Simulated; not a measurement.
Consider EuZn2Sb2, space group P-3m1.

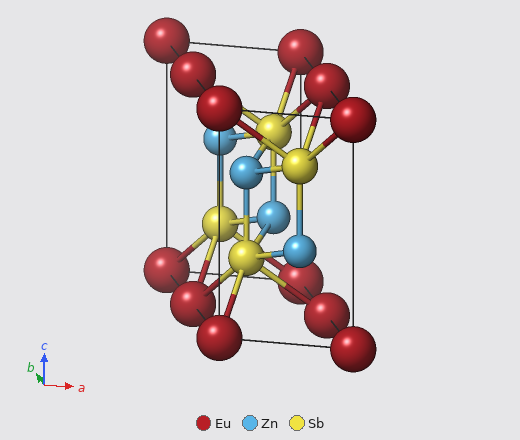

The structure (europium red, zinc blue, antimony yellow). Bonds to atoms that aren't drawn are left out. Some periodic images of atoms are drawn too.

```xyz
10
Lattice="4.5109 0.0000 0.0000 -4.5109 7.8130 0.0000 0.0000 0.0000 7.5225" Properties=species:S:1:pos:R:3 pbc="T T T"
Eu    0.0000    0.0000    0.0000
Eu   -2.2554    3.9065    0.0000
Zn    2.2554    1.3022    2.7194
Zn    0.0000    5.2087    2.7194
Zn    0.0000    2.6043    4.8031
Zn   -2.2554    6.5109    4.8031
Sb    2.2554    1.3022    5.5108
Sb    0.0000    5.2087    5.5108
Sb    0.0000    2.6043    2.0117
Sb   -2.2554    6.5109    2.0117
```

Level of theory: PBEsol with U = 6 eV on Eu f; plane-wave spin-polarised DFT, collinear, default PAW files, self-consistent single point. Settings: cutoff 420 eV, 10×5×6 k-mesh, Fermi-Dirac occupations, smearing width 0.05 eV, search for lower states off, initial order antiferro q=(0,1/2,0) +-, supercell matrix ([1, 0, 0], [0, 2, 0], [0, 0, 1]), starting moments 7 -7 0 0 0 0 0 0 0 0 μB. Functional: PBEsol with U = 6 eV on Eu f. The cell is a computed entry of a database, at its computed volume; whether it is the phase that this substance takes at low temperature was not checked, so the results belong to this structure alone. The program's own search for lower states was off in the run that this rests on. The 4f shell is half filled, so it carries no orbital moment to first order.

Give the site moment at this level of theory.

By Hund's rule a half-filled 4f shell holds seven parallel spins, so Eu carries about 7 μB. Opposed moments of equal size cancel, so the cell has no net moment. Symmetry leaves 3 kinds of site among the 10 atoms, and equivalent atoms carry values of equal size. Of the site moment by atom, the largest in size is 6.94 μB, on Eu1.

Site moment by atom:

| atom | site moment (μB) |
| --- | --- |
| Eu1 | 6.94 |
| Eu2 | -6.94 |
| Zn3 | 0.00 |
| Zn4 | 0.00 |
| Zn5 | 0.00 |
| Zn6 | 0.00 |
| Sb7 | 0.00 |
| Sb8 | 0.00 |
| Sb9 | 0.00 |
| Sb10 | 0.00 |

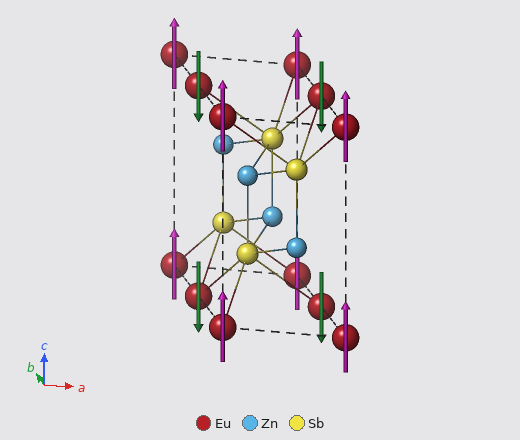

Site moment as arrows, the longest 6.94 μB. Up and down stand for the sign. Arrows give size and sign along the axis of quantisation, drawn up and down the page. The two directions have two colours.

Cost of the run (SCF, PBEsol+U, spin-polarised, EuZn2Sb2, 10 atoms, k-mesh 10×5×6, cutoff 420 eV): 69 s of wall time on 4 threads of Arm Neoverse V2, shared host.

[Logs and program files are shortened in this print: banners, set-up blocks, solver, clock and traceback lines can be left out without a mark of their own.]

[Logs are printed without paths, hosts, clocks, repeated set-up lines and the standing remarks that a program may print on its own settings, such as how far it seeks lower states.]

[Hosts, paths, dates, database ids (printed as entryN), source tags and the programs' standing remarks are cut or masked in the printed files.]

[Where a cell is said to come from a database of computed structures, the database is the Materials Project.]
